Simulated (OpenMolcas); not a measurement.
Run report: O²⁺, multiconfigurational calculation

System: O²⁺.
Method: state-averaged SS-RASPT2, IPEA shift 0, imaginary shift 0.1 hartree, closed shells 1s correlated, active space 4 electrons in the shells 2s 2p 3d; RAS3 3d with at most 2 electrons, basis ANO-RCC-VTZP, DKH2 scalar Hamiltonian, spin-orbit coupling by RASSI with atomic mean-field integrals (OpenMolcas).

### Summary

```
                                 quantity                                  value
                                  outcome                              converged
                             lowest level                            2s² 2p² ³P₀
                      first excited level  2s² 2p² ³P₁, 105 cm⁻¹ (measured: 113)
      energy of the lowest spin-free term                      −73.25506 hartree
    energy of the lowest spin-orbit level                      −73.25601 hartree
                CASPT2 correlation energy                        −0.0295 hartree
largest spread among components of a term                              20.6 cm⁻¹
                  lowest reference weight                                  0.982
                                 hardware              1 CPU thread, shared host
                                wall time                                   16 s
```

### Notes

The run is of multi-state type; this report uses its single-state energies. To bear in mind: extra active shells serve correlation only, their own levels not computed; only configurations of the active space are included.

### The input
```
&GATEWAY
Coord
1

O 0.0 0.0 0.0
Basis=ANO-RCC-VTZP
Group=XYZ
NoMove
AngMom=0.0 0.0 0.0
AMFI
&SEWARD
&RASSCF
FileOrb=start.orb
Symmetry=1
Spin=3
nActEl=4 0 0
Inactive=1 0
Ras2=1 3
CIRoot=6 6 1
SDav=6
CIMx=300
Iter=120 100
PrWF=0.3
OrbListing=Nothing
MaxOrb=0
Atom
>>> COPY $Project.JobIph JOBPRE
&RASSCF
FileOrb=start.orb
Symmetry=1
Spin=3
nActEl=4 0 2
Inactive=1 0
Ras2=1 3
Ras3=5 0
CIRoot=6 6 1
SDav=211
CIMx=300
Iter=120 100
PrWF=0.3
OrbListing=Nothing
MaxOrb=0
Thrs=2.0e-7 1.0e-1 5.0e-4
Atom
>>> COPY $Project.JobIph JOB001
&RASSCF
FileOrb=start.orb
Symmetry=1
Spin=1
nActEl=4 0 2
Inactive=1 0
Ras2=1 3
Ras3=5 0
CIRoot=11 11 1
SDav=192
CIMx=300
Iter=120 100
PrWF=0.3
OrbListing=Nothing
MaxOrb=0
Thrs=2.0e-7 1.0e-1 5.0e-4
Atom
>>> COPY $Project.JobIph JOB002
&RASSCF
FileOrb=start.orb
Symmetry=2
Spin=5
nActEl=4 0 2
Inactive=1 0
Ras2=1 3
Ras3=5 0
CIRoot=1 1 1
SDav=36
CIMx=300
Iter=120 100
PrWF=0.3
OrbListing=Nothing
MaxOrb=0
Thrs=2.0e-7 1.0e-1 5.0e-4
Atom
>>> COPY $Project.JobIph JOB003
&RASSCF
FileOrb=start.orb
Symmetry=2
Spin=3
nActEl=4 0 2
Inactive=1 0
Ras2=1 3
Ras3=5 0
CIRoot=9 9 1
SDav=174
CIMx=300
Iter=120 100
PrWF=0.3
OrbListing=Nothing
MaxOrb=0
Thrs=2.0e-7 1.0e-1 5.0e-4
Atom
>>> COPY $Project.JobIph JOB004
&RASSCF
FileOrb=start.orb
Symmetry=2
Spin=1
nActEl=4 0 2
Inactive=1 0
Ras2=1 3
Ras3=5 0
CIRoot=8 8 1
SDav=138
CIMx=300
Iter=120 100
PrWF=0.3
OrbListing=Nothing
MaxOrb=0
Thrs=2.0e-7 1.0e-1 5.0e-4
Atom
>>> COPY $Project.JobIph JOB005
&RASSI
NrOfJobIphs=5 6 11 1 9 8
1 2 3 4 5 6
1 2 3 4 5 6 7 8 9 10 11
1
1 2 3 4 5 6 7 8 9
1 2 3 4 5 6 7 8
IphNames
JOB001
JOB002
JOB003
JOB004
JOB005
EJob
SpinOrbit
DIPRint=1.0
SOCoupling=1000.0
Subsets=2
MEES
Property=10
'ANGMOM' 1 'ANGMOM' 2 'ANGMOM' 3 'MLTPL  1' 1 'MLTPL  1' 2 'MLTPL  1' 3
'AMFI' 1 'AMFI' 2 'AMFI' 3 'MLTPL  2' 6
SOProperty=3
'ANGMOM' 1 'ANGMOM' 2 'ANGMOM' 3
>>> COPY JOB001 $Project.JobIph
&CASPT2
Multistate=6 1 2 3 4 5 6
Frozen=0 0
IPEA=0.0
Imaginary=0.1
MaxIter=60
WThr=0.0 0.3 0.05
PrWF=0.5
NoMix
>>> COPY JOB002 $Project.JobIph
&CASPT2
Multistate=11 1 2 3 4 5 6 7 8 9 10 11
Frozen=0 0
IPEA=0.0
Imaginary=0.1
MaxIter=60
WThr=0.0 0.3 0.05
PrWF=0.5
NoMix
>>> COPY JOB003 $Project.JobIph
&CASPT2
Multistate=1 1
Frozen=0 0
IPEA=0.0
Imaginary=0.1
MaxIter=60
WThr=0.0 0.3 0.05
PrWF=0.5
NoMix
>>> COPY JOB004 $Project.JobIph
&CASPT2
Multistate=9 1 2 3 4 5 6 7 8 9
Frozen=0 0
IPEA=0.0
Imaginary=0.1
MaxIter=60
WThr=0.0 0.3 0.05
PrWF=0.5
NoMix
>>> COPY JOB005 $Project.JobIph
&CASPT2
Multistate=8 1 2 3 4 5 6 7 8
Frozen=0 0
IPEA=0.0
Imaginary=0.1
MaxIter=60
WThr=0.0 0.3 0.05
PrWF=0.5
NoMix
```

The file start.orb holds starting orbitals from an earlier step. A driver script formed the levels outside the program, from RASSI's spin-orbit matrix and the CASPT2 energies (for multi-state variants, the effective Hamiltonian), averaged over the components of each term or state. The log and the time are those of the CASPT2 step.

### The program's output (extracts)
```
--- CASPT2 ---
Orbital specifications:
      -----------------------

      Symmetry species                           1   2
                                                ag  au
      Frozen orbitals                            0   0
      Inactive orbitals                          1   0
      Active orbitals                            6   3
      Secondary orbitals                         7  13
      Deleted orbitals                           0   0
      Number of basis functions                 14  16
Type of calculation                        MS-CASPT2
      Fock operator                              state-specific
      IPEA shift                                 0.00
      Real shift                                 0.00
      Imaginary shift                            0.10
      The input orbitals will be transformed to quasi-canonical
Reference energy:         -73.2255138597
      E2 (Non-variational):      -0.0295327827
      Shift correction:          -0.0000170977
      E2 (Variational):          -0.0295498803
      Total energy:             -73.2550637401
      Residual norm:              0.0000005933
      Reference weight:           0.99448
      Contributions to the CASPT2 correlation energy
      Active & Virtual Only:         -0.0250205264
      One Inactive Excited:          -0.0031447155
      Two Inactive Excited:          -0.0013675408
Reference energy:         -73.2255138597
      E2 (Non-variational):      -0.0295327827
      Shift correction:          -0.0000170977
      E2 (Variational):          -0.0295498803
      Total energy:             -73.2550637401
      Residual norm:              0.0000005933
      Reference weight:           0.99448
      Contributions to the CASPT2 correlation energy
      Active & Virtual Only:         -0.0250205264
      One Inactive Excited:          -0.0031447155
      Two Inactive Excited:          -0.0013675408
::    CASPT2 Root  1     Total energy:    -73.25506374
::    CASPT2 Root  2     Total energy:    -73.25506374
::    CASPT2 Root  3     Total energy:    -73.25506374
::    CASPT2 Root  4     Total energy:    -71.95094626
::    CASPT2 Root  5     Total energy:    -71.95094626
::    CASPT2 Root  6     Total energy:    -71.95094626
::    MS-CASPT2 Root  1     Total energy:    -73.25508088
::    MS-CASPT2 Root  2     Total energy:    -73.25508088
::    MS-CASPT2 Root  3     Total energy:    -73.25508088
::    MS-CASPT2 Root  4     Total energy:    -71.95092912
::    MS-CASPT2 Root  5     Total energy:    -71.95092912
::    MS-CASPT2 Root  6     Total energy:    -71.95092912
--- CASPT2 ---
Orbital specifications:
      -----------------------

      Symmetry species                           1   2
                                                ag  au
      Frozen orbitals                            0   0
      Inactive orbitals                          1   0
      Active orbitals                            6   3
      Secondary orbitals                         7  13
      Deleted orbitals                           0   0
      Number of basis functions                 14  16
Type of calculation                        MS-CASPT2
      Fock operator                              state-specific
      IPEA shift                                 0.00
      Real shift                                 0.00
      Imaginary shift                            0.10
      The input orbitals will be transformed to quasi-canonical
Reference energy:         -73.1252547329
      E2 (Non-variational):      -0.0351770041
      Shift correction:          -0.0000143810
      E2 (Variational):          -0.0351913851
      Total energy:             -73.1604461180
      Residual norm:              0.0000009532
      Reference weight:           0.99393
      Contributions to the CASPT2 correlation energy
      Active & Virtual Only:         -0.0308700768
      One Inactive Excited:          -0.0029410133
      Two Inactive Excited:          -0.0013659139
Reference energy:         -73.1252547329
      E2 (Non-variational):      -0.0351613776
      Shift correction:          -0.0000143166
      E2 (Variational):          -0.0351756942
      Total energy:             -73.1604304271
      Residual norm:              0.0000009324
      Reference weight:           0.99394
      Contributions to the CASPT2 correlation energy
      Active & Virtual Only:         -0.0308544290
      One Inactive Excited:          -0.0029410334
      Two Inactive Excited:          -0.0013659152
::    CASPT2 Root  1     Total energy:    -73.16044612
::    CASPT2 Root  2     Total energy:    -73.16043043
::    CASPT2 Root  3     Total energy:    -73.16045738
::    CASPT2 Root  4     Total energy:    -73.16045104
::    CASPT2 Root  5     Total energy:    -73.16044318
::    CASPT2 Root  6     Total energy:    -73.05420534
::    CASPT2 Root  7     Total energy:    -71.88590331
::    CASPT2 Root  8     Total energy:    -71.88588478
::    CASPT2 Root  9     Total energy:    -71.88587643
::    CASPT2 Root 10     Total energy:    -71.88596644
::    CASPT2 Root 11     Total energy:    -71.88587262
::    MS-CASPT2 Root  1     Total energy:    -73.16048531
::    MS-CASPT2 Root  2     Total energy:    -73.16046956
::    MS-CASPT2 Root  3     Total energy:    -73.16046774
::    MS-CASPT2 Root  4     Total energy:    -73.16046508
::    MS-CASPT2 Root  5     Total energy:    -73.16045235
::    MS-CASPT2 Root  6     Total energy:    -73.05420486
::    MS-CASPT2 Root  7     Total energy:    -71.88597529
::    MS-CASPT2 Root  8     Total energy:    -71.88589269
::    MS-CASPT2 Root  9     Total energy:    -71.88585203
::    MS-CASPT2 Root 10     Total energy:    -71.88584183
::    MS-CASPT2 Root 11     Total energy:    -71.88583032
--- CASPT2 ---
Orbital specifications:
      -----------------------

      Symmetry species                           1   2
                                                ag  au
      Frozen orbitals                            0   0
      Inactive orbitals                          1   0
      Active orbitals                            6   3
      Secondary orbitals                         7  13
      Deleted orbitals                           0   0
      Number of basis functions                 14  16
Type of calculation                        SS-CASPT2
      Fock operator                              state-specific
      IPEA shift                                 0.00
      Real shift                                 0.00
      Imaginary shift                            0.10
      The input orbitals will be transformed to quasi-canonical
Reference energy:         -72.9672544458
      E2 (Non-variational):      -0.0195757738
      Shift correction:          -0.0000079223
      E2 (Variational):          -0.0195836961
      Total energy:             -72.9868381418
      Residual norm:              0.0000002796
      Reference weight:           0.99661
      Contributions to the CASPT2 correlation energy
      Active & Virtual Only:         -0.0147779956
      One Inactive Excited:          -0.0031861336
      Two Inactive Excited:          -0.0016116445
::    CASPT2 Root  1     Total energy:    -72.98683814
--- CASPT2 ---
Orbital specifications:
      -----------------------

      Symmetry species                           1   2
                                                ag  au
      Frozen orbitals                            0   0
      Inactive orbitals                          1   0
      Active orbitals                            6   3
      Secondary orbitals                         7  13
      Deleted orbitals                           0   0
      Number of basis functions                 14  16
Type of calculation                        MS-CASPT2
      Fock operator                              state-specific
      IPEA shift                                 0.00
      Real shift                                 0.00
      Imaginary shift                            0.10
      The input orbitals will be transformed to quasi-canonical
Reference energy:         -72.6716726118
      E2 (Non-variational):      -0.0361998827
      Shift correction:          -0.0000262639
      E2 (Variational):          -0.0362261466
      Total energy:             -72.7078987584
      Residual norm:              0.0000007176
      Reference weight:           0.99223
      Contributions to the CASPT2 correlation energy
      Active & Virtual Only:         -0.0311269734
      One Inactive Excited:          -0.0034237931
      Two Inactive Excited:          -0.0016491163
Reference energy:         -72.6716726118
      E2 (Non-variational):      -0.0361998604
      Shift correction:          -0.0000262639
      E2 (Variational):          -0.0362261243
      Total energy:             -72.7078987362
      Residual norm:              0.0000007173
      Reference weight:           0.99223
      Contributions to the CASPT2 correlation energy
      Active & Virtual Only:         -0.0311269665
      One Inactive Excited:          -0.0034237777
      Two Inactive Excited:          -0.0016491162
::    CASPT2 Root  1     Total energy:    -72.70789876
::    CASPT2 Root  2     Total energy:    -72.70789874
::    CASPT2 Root  3     Total energy:    -72.70789876
::    CASPT2 Root  4     Total energy:    -72.70789877
::    CASPT2 Root  5     Total energy:    -72.70789878
::    CASPT2 Root  6     Total energy:    -72.60269311
::    CASPT2 Root  7     Total energy:    -72.60269311
::    CASPT2 Root  8     Total energy:    -72.60269311
::    CASPT2 Root  9     Total energy:    -72.34964918
::    MS-CASPT2 Root  1     Total energy:    -72.70790052
::    MS-CASPT2 Root  2     Total energy:    -72.70789966
::    MS-CASPT2 Root  3     Total energy:    -72.70789879
::    MS-CASPT2 Root  4     Total energy:    -72.70789827
::    MS-CASPT2 Root  5     Total energy:    -72.70789656
::    MS-CASPT2 Root  6     Total energy:    -72.60269311
::    MS-CASPT2 Root  7     Total energy:    -72.60269311
::    MS-CASPT2 Root  8     Total energy:    -72.60269311
::    MS-CASPT2 Root  9     Total energy:    -72.34964918
--- CASPT2 ---
Orbital specifications:
      -----------------------

      Symmetry species                           1   2
                                                ag  au
      Frozen orbitals                            0   0
      Inactive orbitals                          1   0
      Active orbitals                            6   3
      Secondary orbitals                         7  13
      Deleted orbitals                           0   0
      Number of basis functions                 14  16
Type of calculation                        MS-CASPT2
      Fock operator                              state-specific
      IPEA shift                                 0.00
      Real shift                                 0.00
      Imaginary shift                            0.10
      The input orbitals will be transformed to quasi-canonical
Reference energy:         -72.3498608700
      E2 (Non-variational):      -0.0465407277
      Shift correction:          -0.0000251253
      E2 (Variational):          -0.0465658529
      Total energy:             -72.3964267229
      Residual norm:              0.0000007768
      Reference weight:           0.99106
      Contributions to the CASPT2 correlation energy
      Active & Virtual Only:         -0.0403300781
      One Inactive Excited:          -0.0045152202
      Two Inactive Excited:          -0.0016954294
Reference energy:         -72.3498608700
      E2 (Non-variational):      -0.0465406096
      Shift correction:          -0.0000251251
      E2 (Variational):          -0.0465657347
      Total energy:             -72.3964266047
      Residual norm:              0.0000007820
      Reference weight:           0.99106
      Contributions to the CASPT2 correlation energy
      Active & Virtual Only:         -0.0403299726
      One Inactive Excited:          -0.0045152077
      Two Inactive Excited:          -0.0016954294
::    CASPT2 Root  1     Total energy:    -72.39642672
::    CASPT2 Root  2     Total energy:    -72.39642660
::    CASPT2 Root  3     Total energy:    -72.39642662
::    CASPT2 Root  4     Total energy:    -72.39642662
::    CASPT2 Root  5     Total energy:    -72.39642680
::    CASPT2 Root  6     Total energy:    -72.28303990
::    CASPT2 Root  7     Total energy:    -72.28303990
::    CASPT2 Root  8     Total energy:    -72.28303990
::    MS-CASPT2 Root  1     Total energy:    -72.39642816
::    MS-CASPT2 Root  2     Total energy:    -72.39642740
::    MS-CASPT2 Root  3     Total energy:    -72.39642651
::    MS-CASPT2 Root  4     Total energy:    -72.39642628
::    MS-CASPT2 Root  5     Total energy:    -72.39642501
::    MS-CASPT2 Root  6     Total energy:    -72.28303990
::    MS-CASPT2 Root  7     Total energy:    -72.28303990
::    MS-CASPT2 Root  8     Total energy:    -72.28303990
```

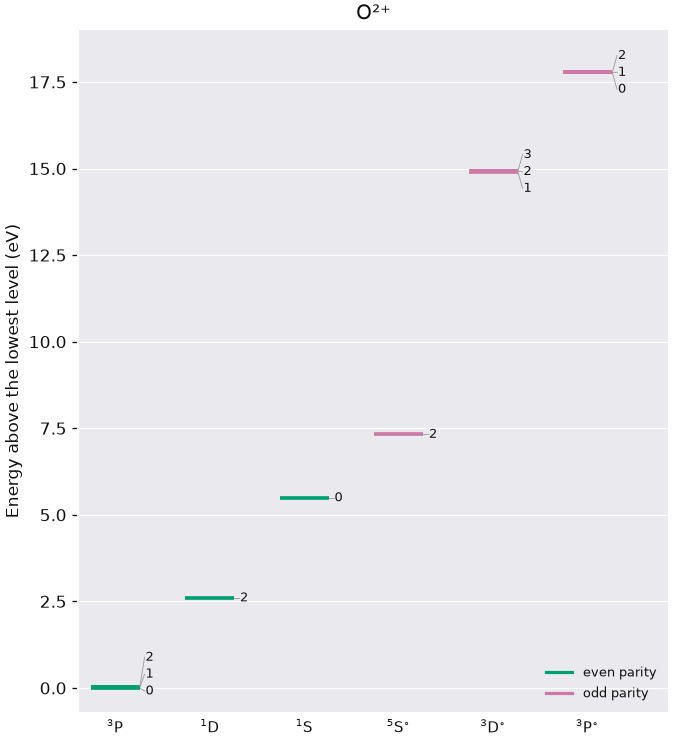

Figure 1. Level diagram of O²⁺. The lowest level is 2s² 2p² ³P₀. The first excited level, 2s² 2p² ³P₁, lies at 0.0131 eV. The ground term spreads over 0.0386 eV in the order J = 0, 1, 2, a normal multiplet. Among those computed, the lowest level of opposite parity, 2s 2p³ ⁵S°₂, is at 7.32 eV. The leading LS term holds 100 % of a level on average. Spin-orbit coupling puts the ground level 0.0259 eV below the lowest spin-free term.

```
Configuration  Level   E (eV)  LS purity (%)
      2s² 2p²    ³P₀        0            100
      2s² 2p²    ³P₁  0.01306            100
      2s² 2p²    ³P₂  0.03856            100
      2s² 2p²    ¹D₂    2.601            100
      2s² 2p²    ¹S₀    5.492            100
       2s 2p³   ⁵S°₂    7.325            100
       2s 2p³   ³D°₁    14.91            100
       2s 2p³   ³D°₂    14.91            100
       2s 2p³   ³D°₃    14.92            100
       2s 2p³   ³P°₀    17.78            100
       2s 2p³   ³P°₁    17.78            100
       2s 2p³   ³P°₂    17.78            100
```
